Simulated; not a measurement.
# EuCd2P2: what the fields show

Input

```
crystal:
  lattice:
    - [4.3397285508, 0.0, 0.0]
    - [-2.1698642754, 3.7583151705, 0.0]
    - [0.0, 0.0, 7.13261692]
  atoms:
    - { symbol: Eu, position: [0.0, 0.0, 0.0], spin: 7.0 }
    - { symbol: Cd, position: [0.3333333333, 0.6666666667, 0.63840882] }
    - { symbol: Cd, position: [0.6666666667, 0.3333333333, 0.36159118] }
    - { symbol: P, position: [0.3333333333, 0.6666666667, 0.24702766] }
    - { symbol: P, position: [0.6666666667, 0.3333333333, 0.75297234] }
hamiltonian:
  xc: pbe
  pseudopotentials: { kind: paw }
magnetization:
  spin_polarized: true
kpoints:
  mp_grid: { grid: [7, 7, 4] }
  band_path:
    path:
      - [[0.0, 0.0, 0.0], [0.5, 0.0, 0.0], [0.3333333333, 0.3333333333, 0.0], [0.0, 0.0, 0.0], [0.0, 0.0, 0.5], [0.5, 0.0, 0.5], [0.3333333333, 0.3333333333, 0.5], [0.0, 0.0, 0.5]]
      - [[0.5, 0.0, 0.5], [0.5, 0.0, 0.0]]
      - [[0.3333333333, 0.3333333333, 0.0], [0.3333333333, 0.3333333333, 0.5]]
    npoints: 14
scf:
  occupations: { method: fermi_dirac, width: 0.05 }
  n_extra_bands: 12
output:
  forces: true
  stress: true
  eigenvalues: true
  fatbands: false
  write_density: true
  write_potential: true
  elf: true
  volumetric_format: npy
```

Launched as:

```sh
dft run input.yaml --threads 2 --pin off --max-ram 5632MiB --backend cpu --events-out ev --progress --plain --runs-dir out
```

Below, planes, directions and counts refer to the conventional cell (a = 4.34 Å, b = 4.34 Å, c = 7.13 Å, α = 90.00°, β = 90.00°, γ = 120.00°).

Space group P-3m1; a structure from a database of computed crystals, not necessarily the ambient phase; no Hubbard U on the f states and no spin–orbit coupling; spin-polarised.

Theory: Kohn-Sham DFT of a periodic cell, PBE, built-in PAW.

In a PAW calculation such maps are meaningful between the atoms, not at the nuclei.

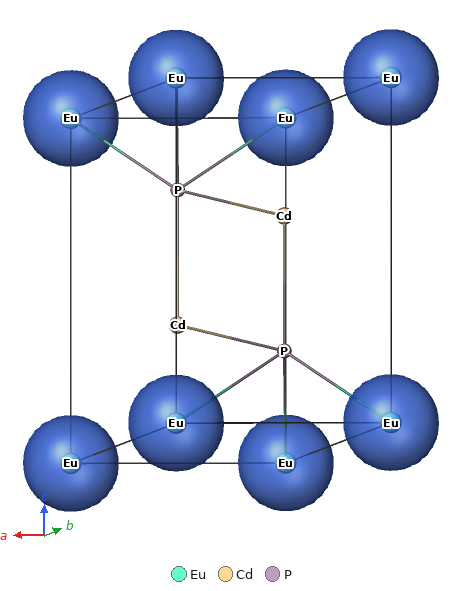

Figure 1. Isosurface of the spin density (up minus down) at +0.15 e/Å³ (blue), seen at an oblique angle. Sticks mark near contacts.

Where is the spin, and how is it ordered?

Answer. The spin density sits on Eu: +6.8 μB in one cell of 5 atoms: parallel moments, as they must be, since the calculation's own cell holds one magnetic site. The cell of the calculation (5 atoms) carries 7.0 μB of net spin moment.

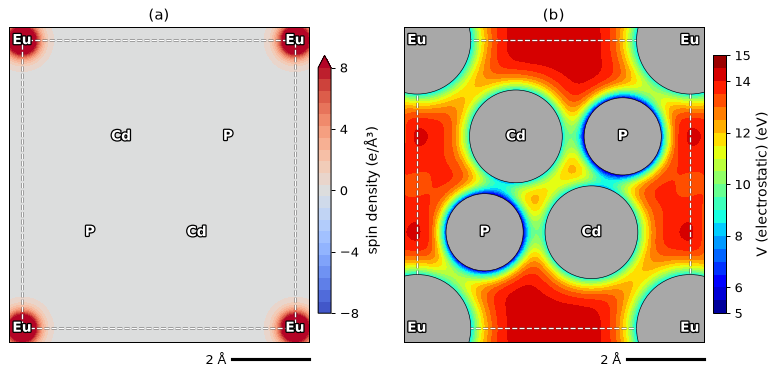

Figure 2. (a) spin density (up minus down); (b) electrostatic potential energy of an electron on the (110) plane of the conventional cell. Grey discs cover the atomic cores in the potential map.

Interpret the plot.

Answer. The section cuts through Eu, Cd and P sites.

Outside the cores the potential energy rises away from the atoms and is highest about 2.6 Å from the nearest atoms; its zero is arbitrary.

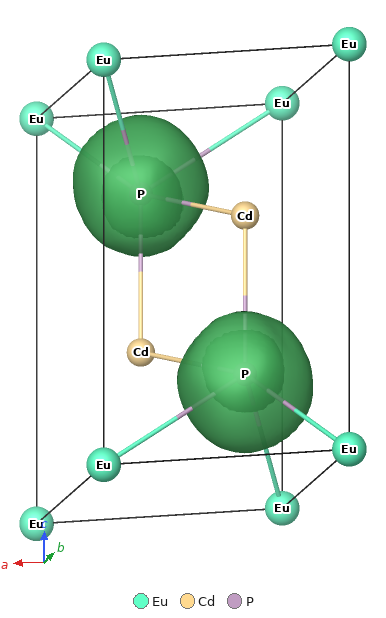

Figure 3. Isosurface of the electron localisation function at 0.75 (green), seen at an oblique angle. Core shells and regions of very low density are left out. Sticks mark near contacts.

Identify the bonds, lone pairs and shells in this picture.

Answer. The ELF exceeds this value in two regions wrapped around P (the valence shell of each), counted in one cell of 5 atoms. Any copies at cell faces, edges or corners count once.


Cd–P (2.64 Å): the ELF peaks at about 0.85 in the valence shell of P, 0.9 Å from its nucleus, and is about 0.35 at the midpoint. Eu–P (3.06 Å): the ELF peaks at about 0.85 in the valence shell of P, 0.9 Å from its nucleus, and drops to about 0.10 between the two atoms.

Metal or insulator at this level of theory?

Answer. It is gapless in this calculation (a metal or semimetal).

Timing: the PBE band structure behind this (5 atoms in its input) took 20 s of wall time on 2 threads of Intel Xeon Platinum 8488C (Sapphire Rapids), with a peak memory of 0.89 GiB. The host was shared, so the time is rough. The program was a development build.
